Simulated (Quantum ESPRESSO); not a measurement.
# NaCl (Fm-3m): potentials for phonons

Wanted: the same phonon run on NaCl (Fm-3m) at several levels.

Program: Quantum ESPRESSO 7.5. Level of theory: DFT LDA, scalar-relativistic, plane waves, PseudoDojo norm-conserving pseudopotentials. Results are calculated unless marked as measured.

The database entry behind the starting cell differs from later determinations by our own check (an axis about 0.4 % short against later determinations), so it need not match the best structure at ambient conditions.

**1. Set-up**

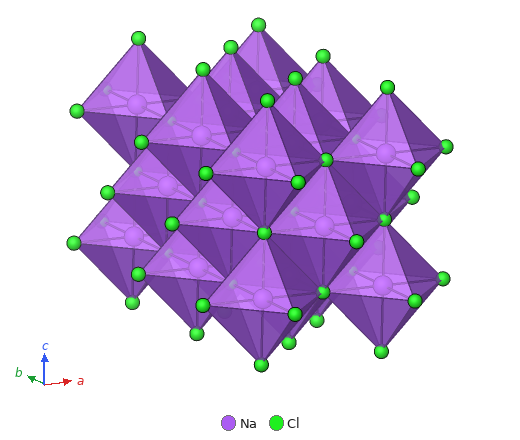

Start, viewed slightly off an axis; sodium purple, chlorine green. 1×2×1 cells are drawn. This picture shows the conventional cell, with its axes. Some periodic images of atoms are drawn too.

**2. A first look**

A cheap run with smearing and empty bands tells whether the crystal has a gap, which decides between fixed occupations and smearing later on.

probe.in

```
&control
   calculation = 'scf'
   prefix = 'x'
   outdir = './tmp'
   pseudo_dir = './pseudo'
   tprnfor = .true.
   tstress = .true.
   verbosity = 'high'
/
&system
   ibrav = 0
   nat = 2
   ntyp = 2
   ecutwfc = 88.0
   occupations = 'smearing'
   smearing = 'gaussian'
   degauss = 0.01
/
&electrons
   conv_thr = 1.0d-07
   mixing_beta = 0.7
   electron_maxstep = 100
/
ATOMIC_SPECIES
 Na     22.9898  Na.upf
 Cl     35.4500  Cl.upf
CELL_PARAMETERS angstrom
     0.000000000    2.810000000    2.810000000
     2.810000000    0.000000000    2.810000000
     2.810000000    2.810000000    0.000000000
ATOMIC_POSITIONS crystal
 Na     0.000000000   0.000000000   0.000000000
 Cl     0.500000000   0.500000000   0.500000000
K_POINTS automatic
 6 6 6 0 0 0
```

Run with:

```console
$ OMP_NUM_THREADS=1 mpirun -n 4 pw.x -nk 4 -in probe.in > probe.out
```

What it wrote:

```text
[banners, grids, parts of the stress and lines that vanish by symmetry left out]
Program PWSCF v.7.5
     Message from routine setup:
     using ibrav=0 with symmetry is DISCOURAGED, use correct ibrav instead
[...]
kinetic-energy cutoff     =      88.0000  Ry
     charge density cutoff     =     352.0000  Ry
     scf convergence threshold =      1.0E-07
[...]
Exchange-correlation= SLA  PW   NOGX NOGC
                           (   1   4   0   0   0   0   0)
[...]
48 Sym. Ops., with inversion, found
[...]
(     0          1          0      )
                  (     0          0          1      )
[...]
( -0.0000000  1.0000000  0.0000000 )
                  ( -0.0000000  0.0000000  1.0000000 )
[...]
(     1          0         -1      )
                  (     0          0         -1      )
[...]
(  0.0000000 -1.0000000 -0.0000000 )
[...]
(    -1          1          0      )
                  (     0          1         -1      )
[...]
( -1.0000000  0.0000000 -0.0000000 )
                  ( -0.0000000  1.0000000 -0.0000000 )
[...]
number of k points=    16  Gaussian smearing, width (Ry)=  0.0100
[...]
End of self-consistent calculation
[...]
the Fermi energy is     4.4187 ev
!    total energy              =    -124.29551347 Ry
[...]
convergence has been achieved in   6 iterations
[...]
atom    1 type  1   force =    -0.00000000   -0.00000000    0.00000000
     atom    2 type  2   force =     0.00000000    0.00000000   -0.00000000
[...]
Total force =     0.000000     Total SCF correction =     0.000000
[...]
total   stress  (Ry/bohr**3)                   (kbar)     P=      -21.77
[...]
XML data file, charge density, pseudopotentials, collected wavefunctions

   JOB DONE.
```

The job ended after 3 s (4 MPI ranks of Intel Xeon Platinum 8375C at 2.90GHz (Ice Lake), shared host; 11 s of CPU time).

Numbers from this step:

```yaml
volume_per_atom: 22.19 Å³
pressure: -2.177 GPa
gap_on_the_k_mesh: 4.733 eV
```

A gap of 4.7 eV opens on this mesh, so the crystal is taken as an insulator; the start stands at -2.2 GPa.

**3. Relaxation**

The relaxation runs at a cutoff a fifth above that of the response, since stress converges more slowly with the basis than frequencies do. Forces and stress are brought to rest with tight thresholds.

relax.in

```
&control
   calculation = 'vc-relax'
   prefix = 'x'
   outdir = './tmp'
   pseudo_dir = './pseudo'
   tprnfor = .true.
   tstress = .true.
   forc_conv_thr = 2.0d-05
   etot_conv_thr = 1.0d-07
   nstep = 40
/
&system
   ibrav = 0
   nat = 2
   ntyp = 2
   ecutwfc = 106
   occupations = 'fixed'
   nbnd = 10
/
&electrons
   conv_thr = 1.0d-11
   mixing_beta = 0.7
   electron_maxstep = 100
/
&ions
/
&cell
   press_conv_thr = 0.2
/
ATOMIC_SPECIES
 Na     22.9898  Na.upf
 Cl     35.4500  Cl.upf
CELL_PARAMETERS angstrom
     0.000000000    2.810000000    2.810000000
     2.810000000    0.000000000    2.810000000
     2.810000000    2.810000000    0.000000000
ATOMIC_POSITIONS crystal
 Na     0.000000000   0.000000000   0.000000000
 Cl     0.500000000   0.500000000   0.500000000
K_POINTS automatic
 6 6 6 0 0 0
```

Run with:

```console
$ OMP_NUM_THREADS=1 mpirun -n 4 pw.x -nk 4 -in relax.in > relax.out
```

What it wrote:

```text
[banners, grids, parts of the stress and lines that vanish by symmetry left out]
[banner, memory and clock lines left out]
Program PWSCF v.7.5

[...]
kinetic-energy cutoff     =     106.0000  Ry
     charge density cutoff     =     424.0000  Ry
     scf convergence threshold =      1.0E-11
[...]
energy convergence thresh.=      1.0E-07
     force convergence thresh. =      2.0E-05
     press convergence thresh. =      2.0E-01
     Exchange-correlation= SLA  PW   NOGX NOGC
                           (   1   4   0   0   0   0   0)
[...]
48 Sym. Ops., with inversion, found
[...]
number of k points=    16
[...]
End of self-consistent calculation
[...]
highest occupied, lowest unoccupied level (ev):     0.9000    5.6336
!    total energy              =    -124.29553865 Ry
[...]
convergence has been achieved in   9 iterations
[...]
atom    1 type  1   force =     0.00000000    0.00000000   -0.00000000
     atom    2 type  2   force =    -0.00000000   -0.00000000    0.00000000
     Total force =     0.000000     Total SCF correction =     0.000000
[...]
total   stress  (Ry/bohr**3)                   (kbar)     P=      -21.92
[...]
number of bfgs steps    =   0
[...]
CELL_PARAMETERS (angstrom)
[...]
ATOMIC_POSITIONS (crystal)
Na              -0.0000000000       -0.0000000000        0.0000000000
Cl               0.5000000000        0.5000000000        0.5000000000
[...]
New effective cutoffs (rho, wfc):  427.05  106.77
[...]
End of self-consistent calculation
[...]
highest occupied, lowest unoccupied level (ev):     0.9867    5.7632
!    total energy              =    -124.29600824 Ry
[...]
convergence has been achieved in   6 iterations
[...]
atom    1 type  1   force =     0.00000000    0.00000000    0.00000000
     atom    2 type  2   force =     0.00000000    0.00000000    0.00000000
     Total force =     0.000000     Total SCF correction =     0.000000
[...]
total   stress  (Ry/bohr**3)                   (kbar)     P=      -19.48
[...]
number of bfgs steps    =   1
[...]
WARNING: bfgs curvature condition failed, Theta= 0.907
[...]
CELL_PARAMETERS (angstrom)
[...]
ATOMIC_POSITIONS (crystal)
Na              -0.0000000000       -0.0000000000        0.0000000000
Cl               0.5000000000        0.5000000000        0.5000000000
[...]
New effective cutoffs (rho, wfc):  431.88  107.98
[...]
End of self-consistent calculation
[...]
highest occupied, lowest unoccupied level (ev):     1.1199    5.9624
!    total energy              =    -124.29659907 Ry
[...]
convergence has been achieved in   7 iterations
[...]
atom    1 type  1   force =     0.00000000    0.00000000    0.00000000
     atom    2 type  2   force =    -0.00000000   -0.00000000    0.00000000
     Total force =     0.000000     Total SCF correction =     0.000000
[...]
total   stress  (Ry/bohr**3)                   (kbar)     P=      -15.53
[...]
number of bfgs steps    =   2
[...]
CELL_PARAMETERS (angstrom)
[...]
ATOMIC_POSITIONS (crystal)
[...]
New effective cutoffs (rho, wfc):  439.28  109.83
[...]
End of self-consistent calculation
[...]
highest occupied, lowest unoccupied level (ev):     1.3269    6.2725
!    total energy              =    -124.29721125 Ry
[...]
convergence has been achieved in   7 iterations
[...]
atom    1 type  1   force =     0.00000000    0.00000000   -0.00000000
     atom    2 type  2   force =    -0.00000000   -0.00000000    0.00000000
     Total force =     0.000000     Total SCF correction =     0.000000
[...]
total   stress  (Ry/bohr**3)                   (kbar)     P=       -8.88
[...]
number of bfgs steps    =   3
[...]
CELL_PARAMETERS (angstrom)
[...]
ATOMIC_POSITIONS (crystal)
[...]
New effective cutoffs (rho, wfc):  449.06  112.28
[...]
End of self-consistent calculation
[...]
highest occupied, lowest unoccupied level (ev):     1.6057    6.6912
!    total energy              =    -124.29746599 Ry
[...]
convergence has been achieved in   7 iterations
[...]
atom    1 type  1   force =     0.00000000   -0.00000000    0.00000000
     atom    2 type  2   force =     0.00000000    0.00000000   -0.00000000
     Total force =     0.000000     Total SCF correction =     0.000000
[...]
total   stress  (Ry/bohr**3)                   (kbar)     P=        1.07
[...]
number of bfgs steps    =   4
[...]
CELL_PARAMETERS (angstrom)
[...]
ATOMIC_POSITIONS (crystal)
[...]
New effective cutoffs (rho, wfc):  448.01  112.01
[...]
End of self-consistent calculation
[...]
highest occupied, lowest unoccupied level (ev):     1.5755    6.6458
!    total energy              =    -124.29746931 Ry
[...]
convergence has been achieved in   7 iterations
[...]
atom    1 type  1   force =    -0.00000000    0.00000000   -0.00000000
     atom    2 type  2   force =     0.00000000    0.00000000    0.00000000
     Total force =     0.000000     Total SCF correction =     0.000000
[...]
total   stress  (Ry/bohr**3)                   (kbar)     P=       -0.06
[...]
number of bfgs steps    =   5
[...]
CELL_PARAMETERS (angstrom)
[...]
ATOMIC_POSITIONS (crystal)
[...]
New effective cutoffs (rho, wfc):  448.07  112.03
[...]
End of self-consistent calculation
[...]
highest occupied, lowest unoccupied level (ev):     1.5771    6.6482
!    total energy              =    -124.29746932 Ry
[...]
convergence has been achieved in   4 iterations
[...]
atom    1 type  1   force =    -0.00000000   -0.00000000    0.00000000
     atom    2 type  2   force =     0.00000000    0.00000000   -0.00000000
     Total force =     0.000000     Total SCF correction =     0.000000
[...]
total   stress  (Ry/bohr**3)                   (kbar)     P=       -0.00
[...]
bfgs converged in   7 scf cycles and   6 bfgs steps
[...]
End of BFGS Geometry Optimization
     Final enthalpy           =    -124.2974693173 Ry
     File ./tmp/x.bfgs deleted, as requested
[...]
CELL_PARAMETERS (angstrom)
[...]
ATOMIC_POSITIONS (crystal)
Na              -0.0000000000       -0.0000000000        0.0000000000
Cl               0.5000000000        0.5000000000        0.5000000000
[...]
Final scf calculation at the relaxed structure.
[...]
kinetic-energy cutoff     =     106.0000  Ry
     charge density cutoff     =     424.0000  Ry
     scf convergence threshold =      1.0E-13
[...]
press convergence thresh. =      2.0E-01
     Exchange-correlation= SLA  PW   NOGX NOGC
                           (   1   4   0   0   0   0   0)
[...]
48 Sym. Ops., with inversion, found
[...]
number of k points=    16
[...]
End of self-consistent calculation
[...]
highest occupied, lowest unoccupied level (ev):     1.5771    6.6482
!    total energy              =    -124.29746756 Ry
[...]
convergence has been achieved in  11 iterations
[...]
atom    1 type  1   force =    -0.00000000    0.00000000   -0.00000000
     atom    2 type  2   force =     0.00000000   -0.00000000    0.00000000
     Total force =     0.000000     Total SCF correction =     0.000000
[...]
total   stress  (Ry/bohr**3)                   (kbar)     P=        0.01
[...]
XML data file, charge density, pseudopotentials, collected wavefunctions
```

Wall time 20 s (4 MPI ranks).

Relaxation path:

| step | energy less that of the first step (eV) | largest force (eV/Å) | pressure (GPa) | volume (Å³) |
| --- | --- | --- | --- | --- |
| 1 | 0.0000 | 0.0000 | -2.19 | 44.38 |
| 2 | -0.0064 | 0.0000 | -1.95 | 43.88 |
| 3 | -0.0144 | 0.0000 | -1.55 | 43.15 |
| 4 | -0.0228 | 0.0000 | -0.89 | 42.06 |
| 5 | -0.0262 | 0.0000 | 0.11 | 40.69 |
| 6 | -0.0263 | 0.0000 | -0.01 | 40.84 |
| 7 | -0.0263 | 0.0000 | 0.00 | 40.83 |
| 8 | -0.0262 | 0.0000 | 0.00 | 40.83 |

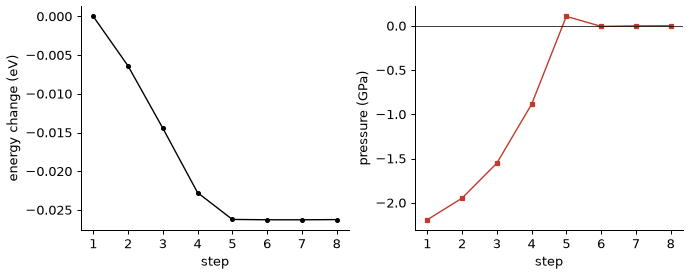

Energy and pressure along the relaxation.

| conventional cell, symmetrised | before | after | change |
| --- | --- | --- | --- |
| a (Å) | 5.620 | 5.466 | -2.7 % |
| b (Å) | 5.620 | 5.466 | -2.7 % |
| c (Å) | 5.620 | 5.466 | -2.7 % |
| volume (Å³/atom) | 22.19 | 20.42 | -8.0 % |

The relaxed structure:

```
Na Cl
1.0
     0.00000    2.73307    2.73307
     2.73307    0.00000    2.73307
     2.73307    2.73307    0.00000
Na Cl
1 1
Cartesian
  0.0000 0.0000 0.0000
  2.7331 2.7331 2.7331
```

The last row of the table of steps is pw.x's closing run on a basis chosen anew for the final cell, so its energy can jump.

This step gave:

- volume per atom: 20.42 Å³
- pressure: 0.001 GPa
- gap on the k-mesh: 5.071 eV

The volume changes by -8.0 % from the cell with which this run began.

**4. Ground state**

The response is built on this ground state, so it is converged far tighter than an energy would need. With a gap, occupations are fixed, which also allows the response to an electric field.

scf.in

```
&control
   calculation = 'scf'
   prefix = 'x'
   outdir = './tmp'
   pseudo_dir = './pseudo'
   tprnfor = .true.
   tstress = .true.
/
&system
   ibrav = 0
   nat = 2
   ntyp = 2
   ecutwfc = 88.0
   occupations = 'fixed'
   nbnd = 10
/
&electrons
   conv_thr = 1.0d-12
   mixing_beta = 0.7
   electron_maxstep = 100
/
ATOMIC_SPECIES
 Na     22.9898  Na.upf
 Cl     35.4500  Cl.upf
CELL_PARAMETERS angstrom
     0.000000000    2.733067526    2.733067526
     2.733067526    0.000000000    2.733067526
     2.733067526    2.733067526    0.000000000
ATOMIC_POSITIONS crystal
 Na     0.000000000   0.000000000   0.000000000
 Cl     0.500000000   0.500000000   0.500000000
K_POINTS automatic
 6 6 6 0 0 0
```

Run with:

```console
$ OMP_NUM_THREADS=1 mpirun -n 4 pw.x -nk 4 -in scf.in > scf.out
```

What it wrote:

```text
[banners, grids, parts of the stress and lines that vanish by symmetry left out]
[banner, memory and clock lines left out]
Program PWSCF v.7.5

[...]
kinetic-energy cutoff     =      88.0000  Ry
     charge density cutoff     =     352.0000  Ry
     scf convergence threshold =      1.0E-12
[...]
Exchange-correlation= SLA  PW   NOGX NOGC
                           (   1   4   0   0   0   0   0)
[...]
48 Sym. Ops., with inversion, found
[...]
number of k points=    16
[...]
End of self-consistent calculation
[...]
highest occupied, lowest unoccupied level (ev):     1.5771    6.6483
!    total energy              =    -124.29744201 Ry
[...]
convergence has been achieved in  10 iterations
[...]
atom    1 type  1   force =    -0.00000000   -0.00000000    0.00000000
     atom    2 type  2   force =    -0.00000000    0.00000000    0.00000000
     Total force =     0.000000     Total SCF correction =     0.000000
[...]
total   stress  (Ry/bohr**3)                   (kbar)     P=       -0.01
[...]
XML data file, charge density, pseudopotentials, collected wavefunctions
```

The job ended after 3.4 s (4 MPI ranks; 13 s of CPU time).

This step gave:

```yaml
pressure: -0.001 GPa
```

The cell stands at -0.001 GPa, close enough for phonons.

[end of part 1 of 3]

[Host names and launcher messages were left out of these logs when they were recorded.]

[Logs are printed without paths, hosts, clocks, repeated set-up lines and the standing remarks that a program may print on its own settings, such as how far it seeks lower states.]

[Hosts, paths, dates, database ids (printed as entryN), source tags and the programs' standing remarks are cut or masked in the printed files.]
